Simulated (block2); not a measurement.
# DMRG/STO-6G run of O2 (oxygen)

Aim: the vertical triplet–singlet gap of O2 (oxygen) at DMRG/STO-6G, from 2 runs. 

The results are computed with block2 0.5.4.

3 further runs of the same task are left out: 1 that didn't finish, 2 set aside as unsound or not needed.

## 1. The structure to begin with

The species is O2 (2 atoms), meant as a triplet with charge 0. As SMILES, `O=O`. Geometry: relaxed at PBE0-D4/def2-TZVP.

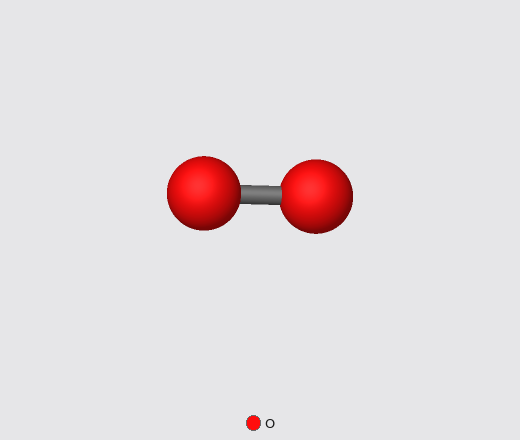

Viewed from a chosen angle; oxygen red.

## 2. The energy at DMRG/STO-6G

File prepare.py:

```python
from pyscf import ao2mo, cc, dft, gto, mcscf, mp, scf
from pyscf.tools import fcidump

geom = """
O      0.509550    -0.164850     0.262450
O     -0.509550     0.164850    -0.262450
"""
mol = gto.M(
    atom=geom,
    basis="sto-6g",
    spin=2,
    verbose=4,
)
print("nao                      = %d" % (mol.nao))
mf = scf.ROHF(mol)
mf.conv_tol = 1e-10
mf.max_cycle = 200
mf.kernel()
if not mf.converged:
    mf = mf.newton().run(mf.mo_coeff, mf.mo_occ)
print("SCF energy               = %.10f" % (mf.e_tot))
# single-reference ladder for comparison
ref = scf.UHF(mol).run(mf.make_rdm1(), conv_tol=1e-10)
pt = mp.MP2(ref, frozen=2).run()
mycc = cc.CCSD(ref, frozen=2)
mycc.max_cycle = 150
mycc.kernel()
print("MP2 total energy         = %.10f" % (pt.e_tot))
if mycc.converged:
    print("E(CCSD)                  = %.10f" % (mycc.e_tot))
    print("CCSD(T) total energy     = %.10f" % (mycc.e_tot + mycc.ccsd_t()))
# a few density functionals on the same geometry and basis
ks = dft.UKS(mol, xc="pbe0").set(conv_tol=1e-9, verbose=3).run(mf.make_rdm1())
if ks.converged:
    print(f"E(PBE0)                  = {ks.e_tot:.8f}")
ks = dft.UKS(mol, xc="revpbe").set(conv_tol=1e-9, verbose=3).run(mf.make_rdm1())
if ks.converged:
    print("E(revPBE)                = %.8f" % (ks.e_tot))
ks = dft.UKS(mol, xc="camb3lyp").set(conv_tol=1e-9, verbose=3).run(mf.make_rdm1())
if ks.converged:
    print("E(CAM-B3LYP)             = %.8f" % (ks.e_tot))
# natural orbitals of MP2 give a compact matrix product state
occ_no, mo = mcscf.addons.make_natural_orbitals(mp.MP2(mf.to_uhf(), frozen=2).run())
mf.mo_coeff = mo
# FCIDUMP for the DMRG program
cas = mcscf.CASCI(mf, 8, 12)
h1, ecore = cas.get_h1eff()
fcidump.from_integrals("FCIDUMP", h1, cas.get_h2eff(), 8, 12, nuc=ecore, ms=2)
# exact diagonalisation in the same space
ci = mcscf.CASCI(mf, 8, (7, 5))
ci.fix_spin_(ss=2)
ci.fcisolver.conv_tol = 1e-10
ci.fcisolver.max_cycle = 200
ci.kernel()
print("FCI energy               = %.10f" % (ci.e_tot))
```

File dmrg.conf:

```
sym c1
orbitals FCIDUMP
nelec 12
spin 2
irrep 1
occ 2 2 2 2 2 1 1 0
cbias 0.2
schedule
0 25 1E-08 1E-04
3 50 1E-08 1E-04
5 100 1E-08 1E-05
7 100 1E-09 0.0
end
maxiter 13
sweep_tol 1E-06
fiedler
mem 1g
num_thrds 1
prefix ./tmp
outputlevel 1
onepdm
```

Run with:

```sh
$ python prepare.py && block2main dmrg.conf
```

Output:

```text
$ python prepare.py

[INPUT] verbose = 4
[INPUT] num. atoms = 2
[INPUT] num. electrons = 16
[INPUT] charge = 0
[INPUT] spin (= nelec alpha-beta = 2S) = 2
[INPUT] symmetry False subgroup None
[INPUT] Mole.unit = angstrom
[INPUT] Symbol           X                Y                Z      unit          X                Y                Z       unit  Magmom
[INPUT]  1 O      0.509550000000  -0.164850000000   0.262450000000 AA    0.962909946772  -0.311521351635   0.495958621392 Bohr   0.0
[INPUT]  2 O     -0.509550000000   0.164850000000  -0.262450000000 AA   -0.962909946772   0.311521351635  -0.495958621392 Bohr   0.0

nuclear repulsion = 28.3929930741585
number of shells = 6
number of NR pGTOs = 60
number of NR cGTOs = 10
basis = sto-6g
ecp = {}
CPU time:         0.47
nao                      = 10

******** <class 'pyscf.scf.rohf.ROHF'> ********
method = ROHF
initial guess = minao
damping factor = 0
level_shift factor = 0
DIIS = <class 'pyscf.scf.diis.CDIIS'>
diis_start_cycle = 1
diis_space = 8
diis_damp = 0
SCF conv_tol = 1e-10
SCF conv_tol_grad = None
SCF max_cycles = 200
direct_scf = True
direct_scf_tol = 1e-13
chkfile to save SCF result = tmp2mxpwk05
max_memory 1800 MB (current use 107 MB)
num. doubly occ = 7  num. singly occ = 2
Set gradient conv threshold to 1e-05
init E= -149.102830837358
[... the frontier-level lines of each cycle are left out ...]
cycle= 1 E= -149.045605489668  delta_E= 0.0572  |g|= 0.111  |ddm|= 1.68
cycle= 2 E= -149.04866042569  delta_E= -0.00305  |g|= 0.0213  |ddm|= 0.101
cycle= 3 E= -149.048828989728  delta_E= -0.000169  |g|= 0.00264  |ddm|= 0.0277
cycle= 4 E= -149.048831331197  delta_E= -2.34e-06  |g|= 8.84e-07  |ddm|= 0.00367
cycle= 5 E= -149.048831331197  delta_E= -2.56e-13  |g|= 1.13e-09  |ddm|= 1.26e-06
Extra cycle  E= -149.048831331197  delta_E= 2.84e-14  |g|= 2.57e-10  |ddm|= 1.23e-09
converged SCF energy = -149.048831331197
SCF energy               = -149.0488313312

******** <class 'pyscf.scf.uhf.UHF'> ********
method = UHF
initial guess = minao
damping factor = 0
level_shift factor = 0
DIIS = <class 'pyscf.scf.diis.CDIIS'>
diis_start_cycle = 1
diis_space = 8
diis_damp = 0
SCF conv_tol = 1e-10
SCF conv_tol_grad = None
SCF max_cycles = 50
direct_scf = True
direct_scf_tol = 1e-13
chkfile to save SCF result = tmp_d0xtppt
max_memory 1800 MB (current use 113 MB)
number electrons alpha = 9  beta = 7
Set gradient conv threshold to 1e-05
init E= -149.048831331197
cycle= 1 E= -149.05038121109  delta_E= -0.00155  |g|= 0.0175  |ddm|= 0.0694
cycle= 2 E= -149.050627684368  delta_E= -0.000246  |g|= 0.00699  |ddm|= 0.0279
cycle= 3 E= -149.050674555496  delta_E= -4.69e-05  |g|= 3.55e-05  |ddm|= 0.0185
cycle= 4 E= -149.050674556254  delta_E= -7.57e-10  |g|= 5.76e-06  |ddm|= 5.63e-05
cycle= 5 E= -149.050674556278  delta_E= -2.38e-11  |g|= 5.78e-08  |ddm|= 1.16e-05
Extra cycle  E= -149.050674556278  delta_E=    0  |g|= 1.71e-08  |ddm|= 9.04e-08
converged SCF energy = -149.050674556278  <S^2> = 2.0035159  2S+1 = 3.002343

******** <class 'pyscf.mp.ump2.UMP2'> ********
nocc = (np.int64(7), np.int64(5)), nmo = (8, 8)
frozen orbitals 2
max_memory 1800 MB (current use 122 MB)
E(UMP2) = -149.144453635964  E_corr = -0.0937790796861706
E(SCS-UMP2) = -149.124658011429  E_corr = -0.0739834551518796
E_corr(same-spin) = -0.0444824313132982
E_corr(oppo-spin) = -0.0492966483728724

******** <class 'pyscf.cc.uccsd.UCCSD'> ********
CC2 = 0
CCSD nocc = (np.int64(7), np.int64(5)), nmo = (8, 8)
frozen orbitals 2
max_cycle = 150
direct = 0
conv_tol = 1e-07
conv_tol_normt = 1e-06
diis_space = 6
diis_start_cycle = 0
diis_start_energy_diff = 1e+09
max_memory 1800 MB (current use 122 MB)
Init t2, MP2 energy = -0.0937790795628889
Init E_corr(UCCSD) = -0.0937790795628891
cycle = 1  E_corr(UCCSD) = -0.103014781336636  dE = -0.00923570177  norm(t1,t2) = 0.0340965
cycle = 2  E_corr(UCCSD) = -0.104653584917844  dE = -0.00163880358  norm(t1,t2) = 0.0128133
cycle = 3  E_corr(UCCSD) = -0.105694362723155  dE = -0.00104077781  norm(t1,t2) = 0.00649409
cycle = 4  E_corr(UCCSD) = -0.105742750904695  dE = -4.83881815e-05  norm(t1,t2) = 0.00141744
cycle = 5  E_corr(UCCSD) = -0.105748686897526  dE = -5.93599283e-06  norm(t1,t2) = 0.000121309
cycle = 6  E_corr(UCCSD) = -0.105748170040197  dE = 5.16857329e-07  norm(t1,t2) = 1.85259e-05
cycle = 7  E_corr(UCCSD) = -0.105748388328747  dE = -2.18288551e-07  norm(t1,t2) = 4.19645e-06
cycle = 8  E_corr(UCCSD) = -0.105748277097269  dE = 1.11231478e-07  norm(t1,t2) = 1.00591e-06
cycle = 9  E_corr(UCCSD) = -0.10574826610157  dE = 1.0995699e-08  norm(t1,t2) = 3.37332e-07
UCCSD converged
E(UCCSD) = -149.1564228223791  E_corr = -0.1057482661015704
MP2 total energy         = -149.1444536360
E(CCSD)                  = -149.1564228224
UCCSD(T) correction = -0.000665064280428964
CCSD(T) total energy     = -149.1570878867
radial grids:
    Treutler-Ahlrichs [JCP 102, 346 (1995); DOI:10.1063/1.469408] (M4) radial grids

becke partition: Becke, JCP 88, 2547 (1988); DOI:10.1063/1.454033
pruning grids: <function nwchem_prune at 0x74dc142cd8a0>
grids dens level: 3
symmetrized grids: False
atomic radii adjust function: <function treutler_atomic_radii_adjust at 0x74dc142cdda0>
tot grids = 28168
converged SCF energy = -149.574961009318  <S^2> = 2.00091  2S+1 = 3.0006066
E(PBE0)                  = -149.57496101
radial grids:
    Treutler-Ahlrichs [JCP 102, 346 (1995); DOI:10.1063/1.469408] (M4) radial grids

becke partition: Becke, JCP 88, 2547 (1988); DOI:10.1063/1.454033
pruning grids: <function nwchem_prune at 0x74dc142cd8a0>
grids dens level: 3
symmetrized grids: False
atomic radii adjust function: <function treutler_atomic_radii_adjust at 0x74dc142cdda0>
tot grids = 28168
converged SCF energy = -149.685108730359  <S^2> = 2.0004386  2S+1 = 3.0002924
E(revPBE)                = -149.68510873
radial grids:
    Treutler-Ahlrichs [JCP 102, 346 (1995); DOI:10.1063/1.469408] (M4) radial grids

becke partition: Becke, JCP 88, 2547 (1988); DOI:10.1063/1.454033
pruning grids: <function nwchem_prune at 0x74dc142cd8a0>
grids dens level: 3
symmetrized grids: False
atomic radii adjust function: <function treutler_atomic_radii_adjust at 0x74dc142cdda0>
tot grids = 28168
converged SCF energy = -149.645119865268  <S^2> = 2.0008247  2S+1 = 3.0005498
E(CAM-B3LYP)             = -149.64511987

******** <class 'pyscf.mp.ump2.UMP2'> ********
nocc = (np.int64(7), np.int64(5)), nmo = (8, 8)
frozen orbitals 2
max_memory 1800 MB (current use 130 MB)
E(UMP2) = -149.142949851381  E_corr = -0.0941185201845352
E(SCS-UMP2) = -149.122246064587  E_corr = -0.0734147333902343
E_corr(same-spin) = -0.0456086432667784
E_corr(oppo-spin) = -0.0485098769177568

******** <class 'pyscf.mcscf.casci.CASCI'> ********
CAS (7e+5e, 8o), ncore = 2, nvir = 0
natorb = False
canonicalization = True
sorting_mo_energy = False
max_memory 1800 MB (current use 130 MB)
******** <class 'pyscf.fci.addons.SpinPenaltyFCISolver'> ********
max. cycles = 200
conv_tol = 1e-10
davidson only = True
linear dependence = 1e-12
level shift = 0.001
max iter space = 12
max_memory 1800 MB
nroots = 1
pspace_size = 400
spin = None
Density matrix diagonal elements [1.99916152 1.9957942  1.9577628  1.9577628  1.96092583 1.04161531
 1.04161531 0.04536224]
CASCI converged
CASCI E = -149.158405391657  E(CI) = -46.9809489776670  S^2 = 2.0000000
FCI energy               = -149.1584053917

$ block2main dmrg.conf

********************************** INPUT START **********************************
sym                                                             c1
orbitals                                                   FCIDUMP
nelec                                                           12
spin                                                             2
irrep                                                            1
occ                                                2 2 2 2 2 1 1 0
cbias                                                          0.2
maxiter                                                         13
sweep_tol                                                    1E-06
fiedler
mem                                                             1g
num_thrds                                                        1
prefix                                                       ./tmp
outputlevel                                                      1
onepdm
schedule                  Sweep   0-   2 : Mmps =    25 Noise =    0.0001 DavTol =     1e-08
                          Sweep   3-   4 : Mmps =    50 Noise =    0.0001 DavTol =     1e-08
                          Sweep   5-   6 : Mmps =   100 Noise =     1e-05 DavTol =     1e-08
                          Sweep   7-  12 : Mmps =   100 Noise =         0 DavTol =     1e-09
********************************** INPUT END   **********************************

SPIN ADAPTED - REAL DOMAIN - DOUBLE PREC
qc mpo type =  QCTypes.Conventional
 UseMainStack = 0 MinDiskUsage = 1 MinMemUsage = 0 IBuf = 0 OBuf = 0
 FPCompression: prec = 1.00e-16 chunk = 1024
 IMain = 0 B / 66.8 MB DMain = 0 B / 343 MB ISeco = 0 B / 28.6 MB DSeco = 0 B / 515 MB
 OpenMP = 1 TBB = 0 BLIS = 0 MKL = GNU 2024.0.2 SeqType = Tasked AlignType = None MKLIntLen = 4
 THREADING = 2 layers : Global | Operator BatchedGEMM
 NUMBER : Global = 1 Operator = 1 Quanta = 0 MKL = 1
 COMPLEX = 1 SINGLE-PREC = 1 KSYMM = 0
using fiedler reorder =  [6 5 2 3 0 1 4 7]
read integral finished 0.0036013429053127766
integral sym error =            0
MinMPOMemUsage =  False
MPS =  CCRRRRRR 0 2 < N=12 S=1 PG=0 >
GS INIT MPS BOND DIMS =       1     3     9    20    26    25    12     4     1
pre-mpo memory usage =  168 MB
build mpo start ...
build mpo finished ... Tread = 0.000 Twrite = 0.000 T = 0.002
simpl mpo start ...
simpl mpo finished ... Tread = 0.000 Twrite = 0.000 T = 0.004
GS MPO BOND DIMS =      13    20    31    46    31    20    12     1
build 1pdm mpo 0.028815507888793945
build identity mpo 0.029278428992256522
memory usage =  172 MB
para mpo finished 0.029667624970898032
env init finished 0.03495838097296655

Sweep =    0 | Direction =  forward | Bond dimension =   25 | Noise =  1.00e-04 | Dav threshold =  1.00e-08
Time elapsed =      0.043 | E =    -149.1584053870 | DW = 5.68098e-08

Sweep =    1 | Direction = backward | Bond dimension =   25 | Noise =  1.00e-04 | Dav threshold =  1.00e-08
Time elapsed =      0.067 | E =    -149.1584053877 | DE = -7.11e-10 | DW = 4.65368e-07

Sweep =    2 | Direction =  forward | Bond dimension =   25 | Noise =  1.00e-04 | Dav threshold =  1.00e-08
Time elapsed =      0.091 | E =    -149.1584053875 | DE = 2.11e-10 | DW = 5.67956e-08

Sweep =    3 | Direction = backward | Bond dimension =   50 | Noise =  1.00e-04 | Dav threshold =  1.00e-08
Time elapsed =      0.119 | E =    -149.1584053872 | DE = 2.81e-10 | DW = 1.71573e-11

Sweep =    4 | Direction =  forward | Bond dimension =   50 | Noise =  1.00e-04 | Dav threshold =  1.00e-08
Time elapsed =      0.150 | E =    -149.1584053872 | DE = -8.53e-14 | DW = 5.04361e-14

Sweep =    5 | Direction = backward | Bond dimension =  100 | Noise =  1.00e-05 | Dav threshold =  1.00e-08
Time elapsed =      0.178 | E =    -149.1584053872 | DE = -7.11e-14 | DW = 1.89311e-14

Sweep =    6 | Direction =  forward | Bond dimension =  100 | Noise =  1.00e-05 | Dav threshold =  1.00e-08
Time elapsed =      0.203 | E =    -149.1584053872 | DE = -6.39e-14 | DW = 1.77068e-14

Sweep =    7 | Direction = backward | Bond dimension =  100 | Noise =  0.00e+00 | Dav threshold =  1.00e-09
Time elapsed =      0.227 | E =    -149.1584053914 | DE = -4.21e-09 | DW = 1.13200e-14

Final canonical form =  CRRRRRRR 0
DMRG Energy = -149.158405391412145
npdm string = ['(C+D)0']

Build NPDM MPO | Nsites =     8 | Nmaxops =  2 | SymbolFree = T | Cutoff = 0.00e+00
 Site =     0 /     8 .. L =        4 R =        1 M =            0 Tmid = 0.000 T = 0.000
 Site =     1 /     8 .. L =        4 R =       15 M =           15 Tmid = 0.000 T = 0.000
 Site =     2 /     8 .. L =        4 R =       13 M =           13 Tmid = 0.000 T = 0.000
 Site =     3 /     8 .. L =        4 R =       11 M =           11 Tmid = 0.000 T = 0.000
 Site =     4 /     8 .. L =        4 R =        9 M =            9 Tmid = 0.000 T = 0.000
 Site =     5 /     8 .. L =        4 R =        7 M =            7 Tmid = 0.000 T = 0.000
 Site =     6 /     8 .. L =        4 R =        5 M =            5 Tmid = 0.000 T = 0.000
 Site =     7 /     8 .. L =        1 R =        4 M =            4 Tmid = 0.000 T = 0.000
Ttotal =      0.000

Expectation | Direction =  forward | BRA bond dimension =   54 | KET bond dimension =   54
Time elapsed =      0.011
NPDM Sorting | Nsites =     8 | Nmaxops =  2 | DotSite = 2 | SymbolFree = T | Compressed = T | LowMem = F | Mem = 512 B
Ttotal =      0.000

DMRG OCC =   1.999 1.996 1.958 1.958 1.961 1.042 1.042 0.045
```

Run time: 3.2 s. Hardware: 1 thread of Intel Xeon Platinum 8488C (Sapphire Rapids), shared host; peak memory 0.18 GiB.

[end of part 1 of 2]
